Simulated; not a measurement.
# Magnetic orders of K₂NiO₂

K₂NiO₂ (space group I4/mmm, No. 139), with a = 3.953 Å and c = 12.838 Å. Several collinear patterns were run to self-consistency, and a Heisenberg model was made from the exchange couplings of one of them. Level: PBEsol+U, with U = 6 eV on Ni d.

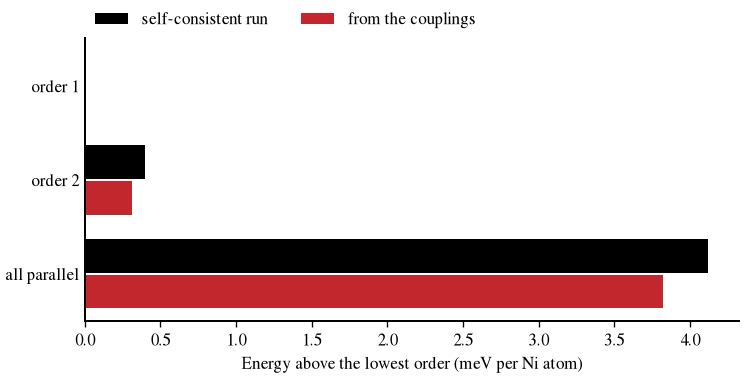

The table tells how many Ni neighbours at a given distance are antiparallel, for the strongest couplings that tell these orders apart (J in meV). Turning one neighbour from parallel to antiparallel adds 2J to the energy per atom.

| order | of 4 at 3.95 Å (J = −0.47) | of 4 at 5.59 Å (J = −0.20) | self-consistent (meV) | from couplings (meV) |
| --- | --- | --- | --- | --- |
| order 1 | 4 | 0 | 0.00 | 0.00 |
| order 2 | 2 | 4 | 0.40 | 0.31 |
| all parallel | 0 | 0 | 4.12 | 3.82 |

Of the three collinear orders, order 1 is lowest, 0.40 meV under order 2. The parallel order costs the most, 4.12 meV. Other patterns weren't tried. The couplings, taken from small rotations in the lowest state, give these energies only roughly: they are off by up to 0.30 meV. Whether the real crystal orders in this way isn't compared here.

Values given without a source come from calculations.

Measured cost of the runs behind these results (PBEsol+U, spin-polarised, K2NiO2, cutoff 420 eV), all on 4 threads of Arm Neoverse V2, shared host:

| run | atoms | k-mesh | wall time |
| --- | --- | --- | --- |
| SCF | 5 | 10×10×10 | 4.3 min |
| SCF | 10 | 10×10×5 | 33 s |
| SCF | 10 | 10×5×10 | 66 s |
| SCF, exchange couplings and bands, from a saved state | 10 | 10×10×5 | 35 min |

Each time is that of one step. Some steps read the files of earlier runs, which need not all be listed here.
